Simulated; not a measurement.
## Br_N (+2) in a 72-atom cell of AlN (P6_3mc)

One charge state (+2) of a substitutional impurity in AlN (P6_3mc), run in a cell of 72 host atoms with 1 N taken out and 1 Br put in.

Program: an electronic-structure code. Level of theory: plane-wave PAW DFT, r2SCAN; relaxation and single points of a defect supercell at fixed charge in a uniform background. Results are calculated unless marked as measured.

## (1) The structure

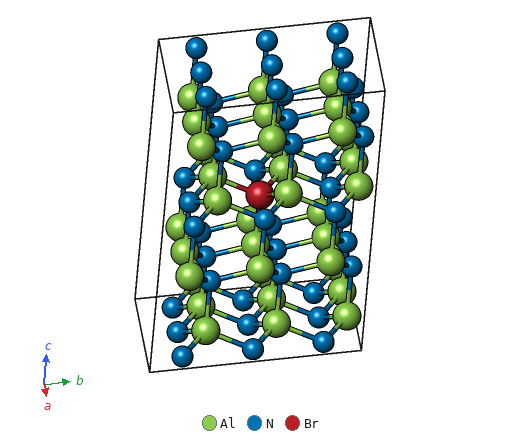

Start, viewed slightly off an axis; aluminium green, nitrogen blue, bromine red. Some periodic images of atoms are drawn too.

The cell holds 72 atoms: 36 Al, 35 N and 1 Br. Its edges and angles: a = 9.320 Å, b = 9.320 Å, c = 9.956 Å, α = 90.0°, β = 90.0°, γ = 120.0°. It derives from AlN (space group P6_3mc). Nearest the centre at fractional (0.556, 0.444, 0.440): Br35 at 0.00 Å, Al26 at 1.89 Å, Al58 at 1.89 Å, Al34 at 1.89 Å, Al33 at 1.90 Å, N28 at 3.07 Å, N32 at 3.07 Å, N60 at 3.07 Å. The cell carries charge +2.

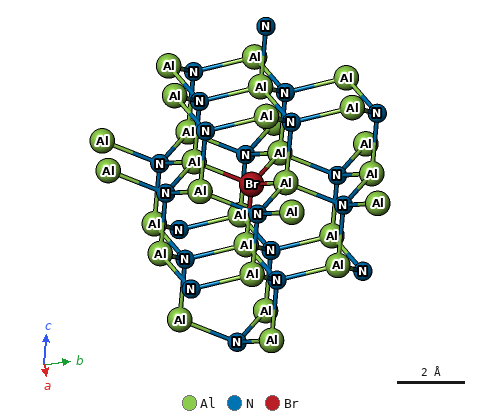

The atoms within 5 Å of the centre.

Coordinates:

```xyz
72
Lattice="9.3196 0.0000 0.0000 -4.6598 8.0710 0.0000 0.0000 0.0000 9.9565" Properties=species:S:1:pos:R:3 pbc="T T T"
Al    1.5533    0.8968    2.4852
Al    0.0000    1.7936    4.9743
N     1.5533    0.8968    4.3848
N     0.0000    1.7936    1.8957
Al    1.5533    0.8968    7.4634
Al    0.0000    1.7936    9.9525
N     1.5533    0.8968    9.3631
N     0.0000    1.7936    6.8739
Al    0.0000    3.5871    2.4852
Al   -1.5533    4.4839    4.9743
N     0.0000    3.5871    4.3848
N    -1.5533    4.4839    1.8957
Al    0.0000    3.5871    7.4634
Al   -1.5533    4.4839    9.9525
N     0.0000    3.5871    9.3631
N    -1.5533    4.4839    6.8739
Al   -1.5533    6.2774    2.4852
Al   -3.1065    7.1742    4.9743
N    -1.5533    6.2774    4.3848
N    -3.1065    7.1742    1.8957
Al   -1.5533    6.2774    7.4634
Al   -3.1065    7.1742    9.9525
N    -1.5533    6.2774    9.3631
N    -3.1065    7.1742    6.8739
Al    4.6598    0.8968    2.4852
Al    3.1065    1.7936    4.9743
N     4.6598    0.8968    4.3848
N     3.1065    1.7936    1.8957
Al    4.6598    0.8968    7.4634
Al    3.1065    1.7936    9.9525
N     4.6598    0.8968    9.3631
N     3.1065    1.7936    6.8739
Al    3.1065    3.5871    2.4852
Al    1.5533    4.4839    4.9743
Br    3.1065    3.5871    4.3848
N     1.5533    4.4839    1.8957
Al    3.1065    3.5871    7.4634
Al    1.5533    4.4839    9.9525
N     3.1065    3.5871    9.3631
N     1.5533    4.4839    6.8739
Al    1.5533    6.2774    2.4852
Al    0.0000    7.1742    4.9743
N     1.5533    6.2774    4.3848
N     0.0000    7.1742    1.8957
Al    1.5533    6.2774    7.4634
Al    0.0000    7.1742    9.9525
N     1.5533    6.2774    9.3631
N     0.0000    7.1742    6.8739
Al    7.7663    0.8968    2.4852
Al    6.2130    1.7936    4.9743
N     7.7663    0.8968    4.3848
N     6.2130    1.7936    1.8957
Al    7.7663    0.8968    7.4634
Al    6.2130    1.7936    9.9525
N     7.7663    0.8968    9.3631
N     6.2130    1.7936    6.8739
Al    6.2130    3.5871    2.4852
Al    4.6598    4.4839    4.9743
N     6.2130    3.5871    4.3848
N     4.6598    4.4839    1.8957
Al    6.2130    3.5871    7.4634
Al    4.6598    4.4839    9.9525
N     6.2130    3.5871    9.3631
N     4.6598    4.4839    6.8739
Al    4.6598    6.2774    2.4852
Al    3.1065    7.1742    4.9743
N     4.6598    6.2774    4.3848
N     3.1065    7.1742    1.8957
Al    4.6598    6.2774    7.4634
Al    3.1065    7.1742    9.9525
N     4.6598    6.2774    9.3631
N     3.1065    7.1742    6.8739
```

Known beforehand: the electronic dielectric constant, (4.49, 4.49, 4.72), and the static one, (8.15, 8.15, 9.65), computed on the host (DFPT, PBEsol, on the r2SCAN cell), and a cell off the functional's own equilibrium shifts the ionic part.

The cell's shortest repeat is 9.3 Å.

## (2) Relaxing the atoms, r2SCAN

Each atom starts 0.05 Å or so off its site in a random direction: a symmetric start keeps its symmetry, and would miss off-centre moves and Jahn–Teller distortions. Forces are taken at one point at (¼, ¼, ¼). The cell holds 2 electrons fewer than the neutral one, with a uniform background that keeps it neutral on the whole.

qp2.relax/input.yaml reads:

```yaml
crystal:
  lattice:
    - [3.10652185, 3.0e-08, 0.0]
    - [-1.55326095, 2.69032682, 0.0]
    - [0.0, 0.0, 4.97823886]
  atoms:
    - { symbol: Al, position: [0.66666667, 0.33333333, 0.49920333] }
    - { symbol: Al, position: [0.33333333, 0.66666667, 0.99920333] }
    - { symbol: "N", position: [0.66666667, 0.33333333, 0.88079667] }
    - { symbol: "N", position: [0.33333333, 0.66666667, 0.38079667] }
  supercell: [3, 3, 2]
  defects: [{ substitution: { at: 34, symbol: Br } }]
total_charge: 2
basis:
  ecutwfc: 500
  xc_grid: 2
hamiltonian:
  xc: r2scan
  pseudopotentials: { kind: paw, paw: { folder: soft_1 } }
kpoints:
  mp_grid: { grid: [1, 1, 1], shift: [0.25, 0.25, 0.25] }
scf:
  occupations: { method: fixed }
  max_iter: 80
output:
  forces: true
  charged_corrections: { epsilon: [4.49, 4.49, 4.72], static_epsilon: [8.15, 8.15, 9.65] }
relax:
  f_tol: 0.02
  max_steps: 80
  random_displacement: { amplitude: 0.05, seed: 6618 }
checkpoint:
  write: "../qp2.relax.run"
  compress: false
  write_wavefunctions: true
  write_every: 100000
```

Command:

```
dft run input.yaml --threads 4 --pin off --max-ram 7536MiB --backend cpu --events-out ev --progress --plain --runs-dir out
```

Numbers of over 12 decimals in the logs are rounded to 6 here.

The log of the run:

```text
[... repeated set-up lines and file paths are left out, and long positions are rounded to six places ...]
Engine: dft, aarch64-unknown-linux-gnu
Pseudopotentials: kind: paw
Pseudopotential: Al, paw, valence charge 3, recommended cutoff 500 eV (meta_gga), soft_1/Al.paw
Pseudopotential: N, paw, valence charge 5, recommended cutoff 500 eV (meta_gga), soft_1/N.paw
Pseudopotential: Br, paw, valence charge 7, recommended cutoff 500 eV (meta_gga), soft_1/Br.paw
Functional definition: r2SCAN
  parameter k0 = 0.174
  parameter k1 = 0.065
  parameter a1 = 4.9479
  exchange = r2scan_x(k0 = k0, k1 = k1, a1 = a1)
  correlation = r2scan_c
Crystal: 72 atoms, lattice volume = 748.907 Å³
Basis set: ecut = 500 eV, 18913 PW (Γ), exchange–correlation on 144×144×150 points (8 copies of the dense FFT grid, shifted against one another)
Bands: 216, of which v1, the nominal top of the filled ones, is band 144 counted from 1 (143 counted from 0)
Symmetry: 1 space group operations
k-points: 1
Non-local potential: Al, projectors of the file, l = 0: 2, l = 1: 2, l = 2: 1
Non-local potential: N, projectors of the file, l = 0: 2, l = 1: 2, l = 2: 1
Non-local potential: Br, projectors of the file, l = 0: 2, l = 1: 2, l = 2: 2
PAW form: soft (Blöchl's): semilocal exchange-correlation on the pseudo side does not see the compensation charge
PAW frozen core: Al, regenerated for the run's functional (the file was generated under x = pbe(κ = 0.804, μ = 0.219515), c = pbe(β = 0.066725))
PAW frozen core: N, regenerated for the run's functional (the file was generated under x = pbe(κ = 0.804, μ = 0.219515), c = pbe(β = 0.066725))
PAW frozen core: Br, regenerated for the run's functional (the file was generated under x = pbe(κ = 0.804, μ = 0.219515), c = pbe(β = 0.066725))
PAW one-centre angular grid: Al, 302 points (default); XC on 160 Gauss nodes
PAW one-centre angular grid: N, 302 points (default); XC on 160 Gauss nodes
PAW one-centre angular grid: Br, 302 points (default); XC on 160 Gauss nodes
Initial density: superposition of atomic densities (chi_scale 0.1, normalization cell, long waves kept (reshape's long-wave potential 0.01 eV rms))
Initial wavefunctions: pseudopotential atomic-orbital guess
Functional: x = r2scan, c = r2scan; τ floored in thin density (d = 2e-4 eV/Å³)
SCF iter   1: F=—  HF=-35880.722112 eV  |F-HF|=—  |Δ(HF+E_count)|=         —  Δρ=1.43e-1  dr2=2.00e2  dr2_τ=2.07e1  ethr=3.10e-3  ⟨swp⟩=5.0  Hψ=745  notcnv=0  defer=66
preconditioner: auto → Resta (q_TF=auto, 2.327 Å⁻¹)  ε∞=3.2  [insulator: Δε(μ)=7.011 eV  Ē_g=15.369 eV  n_scr=156 (ndim 8)  ℏωp=23.0 eV  f_vac=0.000  ε∞_Penn≈3.2]
SCF iter   2: F=—  HF=-35829.818680 eV  |F-HF|=—  |Δ(HF+E_count)|=    5.09e1  Δρ=4.83e-2  dr2=1.27e1  dr2_τ=4.50e0  ethr=3.10e-3  ⟨swp⟩=4.0  Hψ=422  notcnv=0  defer=70
SCF iter   3: F=—  HF=-35833.282652 eV  |F-HF|=—  |Δ(HF+E_count)|=    3.46e0  Δρ=2.51e-2  dr2=3.13e0  dr2_τ=1.66e-1  ethr=3.10e-3  ⟨swp⟩=4.0  Hψ=339  notcnv=0  defer=70
SCF iter   4: F=—  HF=-35833.515421 eV  |F-HF|=—  |Δ(HF+E_count)|=   2.33e-1  Δρ=2.60e-3  dr2=4.02e-2  dr2_τ=5.94e-3  ethr=1.09e-3  ⟨swp⟩=3.0  Hψ=335  notcnv=0  defer=70
SCF iter   5: F=—  HF=-35833.517960 eV  |F-HF|=—  |Δ(HF+E_count)|=   2.54e-3  Δρ=1.04e-3  dr2=7.69e-3  dr2_τ=1.31e-3  ethr=1.40e-5  ⟨swp⟩=3.0  Hψ=297  notcnv=0  defer=70
SCF iter   6: F=—  HF=-35833.516388 eV  |F-HF|=—  |Δ(HF+E_count)|=   1.57e-3  Δρ=2.72e-4  dr2=4.97e-4  dr2_τ=4.90e-5  ethr=2.67e-6  ⟨swp⟩=2.0  Hψ=347  notcnv=0  defer=70
SCF iter   7: F=—  HF=-35833.516539 eV  |F-HF|=—  |Δ(HF+E_count)|=   1.51e-4  Δρ=5.32e-5  dr2=1.86e-5  dr2_τ=2.04e-6  ethr=1.73e-7  ⟨swp⟩=2.0  Hψ=293  notcnv=0  defer=70
SCF iter   8: F=-35833.516539 eV  HF=-35833.516543 eV  |F-HF|=3.77e-6  |Δ(HF+E_count)|=   4.45e-6  Δρ=2.73e-5  dr2=5.29e-6  dr2_τ=8.74e-7  ethr=3.47e-9  ⟨swp⟩=4.0  Hψ=509  notcnv=0
SCF 1 converged in 8 iterations: F = -35833.516539 eV  dr2 = 5.29e-6
  greatest PAW one-centre occupation: 0.969 electrons in one spin orbital (limit 2), on the Br atom at site 34 (counted from 0), in its partial waves of l = 0
relax step   1: F+E_penalty+E_count = -35833.51653931 eV  Δ(F+E_penalty+E_count) = +0.000e0 eV  max|allowed force component| = 2.103e1 eV/Å  Δτ_max = 0.0000 Å  (8 SCF iters, dr2 threshold 1.00e-5 eV, accepted)
[... the SCF cycles and remarks between the steps are left out from here to the last step ...]
relax step   2: F+E_penalty+E_count = -35843.30959065 eV  Δ(F+E_penalty+E_count) = -9.793e0 eV  max|allowed force component| = 8.192e0 eV/Å  Δτ_max = 0.1953 Å  (6 SCF iters, dr2 threshold 1.00e-4 eV, accepted)
relax step   3: F+E_penalty+E_count = -35847.82159599 eV  Δ(F+E_penalty+E_count) = -4.512e0 eV  max|allowed force component| = 2.294e0 eV/Å  Δτ_max = 0.1986 Å  (6 SCF iters, dr2 threshold 1.00e-4 eV, accepted)
relax step   4: F+E_penalty+E_count = -35848.41837175 eV  Δ(F+E_penalty+E_count) = -5.968e-1 eV  max|allowed force component| = 9.198e-1 eV/Å  Δτ_max = 0.2000 Å  (6 SCF iters, dr2 threshold 1.00e-4 eV, accepted)
relax step   5: F+E_penalty+E_count = -35848.41829193 eV  Δ(F+E_penalty+E_count) = +7.982e-5 eV  max|allowed force component| = 8.578e-1 eV/Å  Δτ_max = 0.2000 Å  (5 SCF iters, dr2 threshold 6.63e-5 eV, rejected (line search))
relax step   6: F+E_penalty+E_count = -35848.41837334 eV  Δ(F+E_penalty+E_count) = -1.584e-6 eV  max|allowed force component| = 9.201e-1 eV/Å  Δτ_max = 0.0000 Å  (8 SCF iters, accepted)
relax step   7: F+E_penalty+E_count = -35848.41823278 eV  Δ(F+E_penalty+E_count) = +1.406e-4 eV  max|allowed force component| = 8.580e-1 eV/Å  Δτ_max = 0.2000 Å  (5 SCF iters, dr2 threshold 1.00e-4 eV, rejected (line search))
relax step   8: F+E_penalty+E_count = -35848.52079435 eV  Δ(F+E_penalty+E_count) = -1.024e-1 eV  max|allowed force component| = 1.634e-1 eV/Å  Δτ_max = 0.1000 Å  (7 SCF iters, accepted)
relax step   9: F+E_penalty+E_count = -35848.52425960 eV  Δ(F+E_penalty+E_count) = -3.465e-3 eV  max|allowed force component| = 3.298e-2 eV/Å  Δτ_max = 0.0196 Å  (5 SCF iters, dr2 threshold 1.67e-6 eV, accepted)
SCF iter   1: F=—  HF=-35848.525835 eV  |F-HF|=—  |Δ(HF+E_count)|=         —  Δρ=2.84e-4  dr2=7.70e-4  dr2_τ=2.73e-3  ethr=1.73e-6  ⟨swp⟩=5.0  Hψ=420  notcnv=0  defer=70
SCF iter   2: F=—  HF=-35848.525615 eV  |F-HF|=—  |Δ(HF+E_count)|=   2.20e-4  Δρ=1.65e-4  dr2=2.44e-4  dr2_τ=2.78e-6  ethr=2.67e-7  ⟨swp⟩=2.0  Hψ=330  notcnv=0  defer=66
SCF iter   3: F=—  HF=-35848.525545 eV  |F-HF|=—  |Δ(HF+E_count)|=   6.93e-5  Δρ=3.28e-5  dr2=5.03e-6  dr2_τ=8.41e-7  ethr=8.48e-8  ⟨swp⟩=3.0  Hψ=284  notcnv=0  defer=64
SCF iter   4: F=—  HF=-35848.525012 eV  |F-HF|=—  |Δ(HF+E_count)|=   5.33e-4  Δρ=1.25e-5  dr2=8.42e-7  dr2_τ=1.28e-7  ethr=1.75e-9  ⟨swp⟩=2.0  Hψ=295  notcnv=0  defer=64
SCF iter   5: F=-35848.525012 eV  HF=-35848.525012 eV  |F-HF|=7.01e-9  |Δ(HF+E_count)|=   2.74e-7  Δρ=3.71e-6  dr2=8.97e-8  dr2_τ=8.69e-9  ethr=3.47e-11  ⟨swp⟩=3.0  Hψ=659  notcnv=0
SCF 10 converged in 5 iterations: F = -35848.525012 eV  dr2 = 8.97e-8
relax step  10: F+E_penalty+E_count = -35848.52501234 eV  Δ(F+E_penalty+E_count) = -7.527e-4 eV  max|allowed force component| = 1.189e-2 eV/Å  Δτ_max = 0.0026 Å  (5 SCF iters, accepted)
NSCF: frozen V_eff on 1 k-points
the band table was solved once a step of the walk had ended and its energy, with any forces and stress, was formed, with the checks that follow a solve (1180 applications of the Hamiltonian). They found nothing against the state; [...]
iter 1 solved again at ethr=3.12e-11 eV; its pass at ethr=3.10e-3 eV (dr2=8.98e-8 eV) is discarded
SCF iter   1: F=—  HF=-35848.525012 eV  |F-HF|=—  |Δ(HF+E_count)|=         —  Δρ=3.71e-6  dr2=8.98e-8  dr2_τ=8.70e-9  ethr=3.12e-11  ⟨swp⟩=1.0  Hψ=602  notcnv=0
SCF iter   2: F=-35848.525012 eV  HF=-35848.525012 eV  |F-HF|=4.55e-9  |Δ(HF+E_count)|=   2.07e-9  Δρ=2.23e-6  dr2=3.09e-8  dr2_τ=8.75e-10  ethr=3.12e-11  ⟨swp⟩=3.0  Hψ=469  notcnv=0
SCF 11 converged in 2 iterations: F = -35848.525012 eV  dr2 = 3.09e-8
NSCF: frozen V_eff on 1 k-points
the band table was solved once a step of the walk had ended and its energy, with any forces and stress, was formed, with the checks that follow a solve (771 applications of the Hamiltonian). They found nothing against the state; [...]
SCF converged after 2 iterations
Free energy (F): -35848.525012 eV
Harris-Foulkes:  -35848.525012 eV  (|F-HF|=4.55e-9)
Internal energy: -35848.525012 eV  (E = F + TS)
E sigma→0 (E₀):  -35848.525012 eV
Fermi energy:    6.907331 eV
--- Per-component energies (eV) ---
  E_band       = 447.971322
  E_kinetic    = 5675.942036
  E_local      = -7477.783914  (includes V_loc(G=0)·N_el)
  E_nonlocal   = 1588.206386
  E_hartree    = 2784.924456
  E_xc         = -3581.405276
  E_vxc        = -4264.826359  (∫ρ·V_xc dr)
  E_paw        = -23986.264447  (= ΣΔE_a)
  E_vpaw       = -869.349355  (= ΣTr[D̂ρ^β])
  E_aug_tail   = 0.000371  (compensation charges beyond the density's cutoff)
  E_vtau       = 225.933139  (kinetic-family band-sum trace: ∫τ·v_τ [+ j·A + Jᵃ·Aᵃ] dr)
  E_ewald      = -10848.787771
  E_core_change = -3.356853  (= ΣΔE_core)
  E_smearing   = -0.000000  (= −TS)
  E_closure    = -0.000000  (closes the sum)
  E_deformation_potential = 34.928747  (in the stress; not in F)
  Σ components = -35848.525012   (vs F -35848.525012, Δ=0.00e0)
--- Forces (eV/Å), atoms counted from 1 ---
  atom   1  Al    -0.00073793    -0.00059982    -0.00107032
  atom   2  Al    -0.00108809     0.00085671     0.00221761
  [... 23 atoms left out ...]
  atom  26  Al    -0.01187982     0.00073665     0.00038934
  [... 1 atom left out ...]
  atom  28  N      0.00116019     0.00587261    -0.00004746
  [... 3 atoms left out ...]
  atom  32  N     -0.00206745     0.00286028     0.00043362
  atom  33  Al    -0.00118899     0.00150403     0.00002295
  atom  34  Al     0.00272640     0.00169259    -0.00315939
  atom  35  Br    -0.00532816     0.00435790     0.00368356
  [... 4 atoms left out ...]
  atom  40  N      0.00249014    -0.00110056    -0.00017779
  [... 17 atoms left out ...]
  atom  58  Al    -0.00637145     0.01155005    -0.00002046
  [... 1 atom left out ...]
  atom  60  N     -0.00500152    -0.00343350     0.00043843
  [... 3 atoms left out ...]
  atom  64  N     -0.00315751    -0.00013319    -0.00109321
  [... 8 atoms left out ...]
  max |Σ_I F_I| component: 1.28e-2 eV/Å
--- Charged-cell corrections in eV (Makov–Payne, q = +2.000 e, ε = [8.150, 8.150, 9.650]) ---
  F (periodic)     = -35848.525012  (uncorrected; the corrections below are reported, never added to it)
  E_corr1          = +1.051110  (monopole, q²α_M/2ε̄L, of the cell on which ε is isotropic)
  F Makov-Payne    = -35847.473902  (F + E_corr1; no measured alignment; for a localised charge, not one spread in a band: unchecked)
  no potential alignment in this run, which stands beside a crystal: run the host's input off dft write-host-input, and read the two finished runs by dft place-levels (neither reads a slab, a wire or a sheet, whose cell leaves a vacuum)
--- Band table (eV) ---
  k-point 0: bands = ["-10.1100", "-8.5242", "-8.3128", "-8.2265", [... 208 left out ...] "17.9786", "18.0289", "18.0947", "18.1390"]
--- Relaxed structure (10 steps of the walk, 8 accepted, 0 SCFs on fresh bases) ---
  F+E_penalty+E_count = -35848.52501234 eV   max|allowed force component| = 1.189e-2 eV/Å
  atoms:
    - { symbol: Al, position: [0.221839, 0.111155, 0.247768] }
    - { symbol: Al, position: [0.108995, 0.221682, 0.500410] }
    [... 23 atoms left out ...]
    - { symbol: Al, position: [0.421613, 0.178070, 0.516687] }
    [... 1 atom left out ...]
    - { symbol: N, position: [0.441243, 0.216501, 0.182538] }
    [... 3 atoms left out ...]
    - { symbol: N, position: [0.443239, 0.220486, 0.698247] }
    - { symbol: Al, position: [0.555183, 0.444655, 0.177174] }
    - { symbol: Al, position: [0.421942, 0.577865, 0.516796] }
    - { symbol: Br, position: [0.555146, 0.444642, 0.426853] }
    [... 4 atoms left out ...]
    - { symbol: N, position: [0.443335, 0.556475, 0.698252] }
    [... 17 atoms left out ...]
    - { symbol: Al, position: [0.821730, 0.578192, 0.516678] }
    [... 1 atom left out ...]
    - { symbol: N, position: [0.783334, 0.558571, 0.182526] }
    [... 3 atoms left out ...]
    - { symbol: N, position: [0.779360, 0.556622, 0.698252] }
    [... 8 atoms left out ...]
```

Run time: 2 min. Hardware: 4 threads of Arm Neoverse V2, shared host; peak memory 1.6 GiB; 7.6 min of CPU time.

The steps of the relaxation:

| step | energy less that of the first step (eV) | largest force component (eV/Å) |
| --- | --- | --- |
| 1 | 0.0000 | 21.0291 |
| 2 | -9.7931 | 8.1925 |
| 3 | -14.3051 | 2.2940 |
| 4 | -14.9018 | 0.9198 |
| 5 | -14.9018 | 0.8578 |
| 6 | -14.9018 | 0.9201 |
| 7 | -14.9017 | 0.8580 |
| 8 | -15.0043 | 0.1634 |
| 9 | -15.0077 | 0.0330 |
| 10 | -15.0085 | 0.0119 |

Relaxation steps 5, 7 were tried and not accepted.

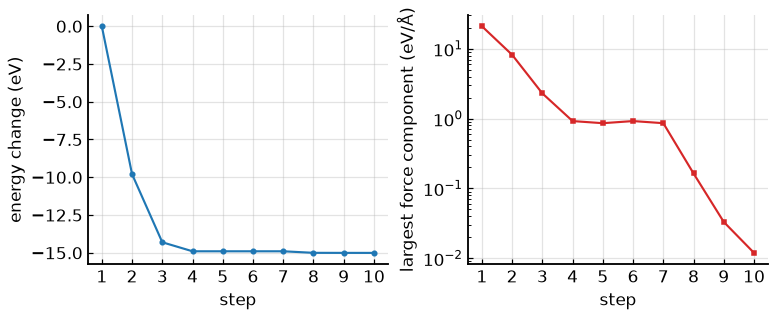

Energy and largest force along the relaxation.

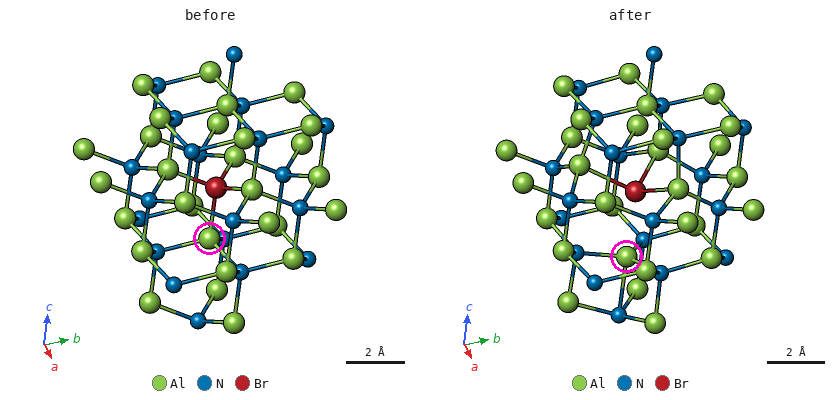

Before and after: the atoms that start within 5 Å of the centre. Al33, which moves most, is ringed if it is among them.

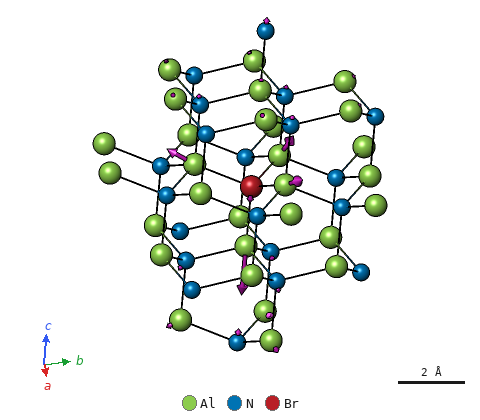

Displacements in the relaxation from the typed sites near the centre, exaggerated, the mean shift taken out; the longest in the cell stands for 0.72 Å.

The atoms that moved most (Å, from the sites as typed, ahead of the random displacement, the mean shift of all atoms taken out):

| atom | dx | dy | dz | length |
| --- | --- | --- | --- | --- |
| Al33 | 0.001 | 0.000 | -0.719 | 0.719 |
| Al26 | -0.002 | -0.358 | 0.172 | 0.398 |
| Al58 | 0.309 | 0.181 | 0.172 | 0.397 |
| Al34 | -0.308 | 0.178 | 0.173 | 0.396 |
| Br35 | 0.001 | -0.001 | -0.133 | 0.133 |
| N39 | -0.003 | 0.002 | 0.125 | 0.125 |
| Al62 | 0.087 | 0.051 | -0.066 | 0.120 |
| Al30 | 0.000 | -0.100 | -0.066 | 0.120 |

The largest force component ends at 0.0119 eV/Å, within the tolerance of 0.02 eV/Å. The energy fell by 15.01 eV, counted from the randomly displaced start.

Neighbours of Br35 at the end:

| atom | distance (Å) |
| --- | --- |
| Al34 | 2.329 |
| Al26 | 2.330 |
| Al58 | 2.330 |
| Al33 | 2.486 |
| N36 | 3.048 |
| N28 | 3.051 |
| N60 | 3.051 |
| N27 | 3.126 |
| N59 | 3.126 |
| N3 | 3.130 |
| N67 | 3.130 |
| N11 | 3.131 |
| N43 | 3.132 |

(Part 1 of 2 ends here.)

[Logs are printed without paths, hosts, clocks, repeated set-up lines and the standing remarks that a program may print on its own settings, such as how far it seeks lower states.]

[Hosts, paths, dates, database ids (printed as entryN), source tags and the programs' standing remarks are cut or masked in the printed files.]

[A defect's name tells the site on which it was built; relaxed atoms can leave that site.]

[For some hosts the program warned that the k-mesh of the response run may be too coarse for force constants and the static dielectric constant; such warnings are not shown here.]
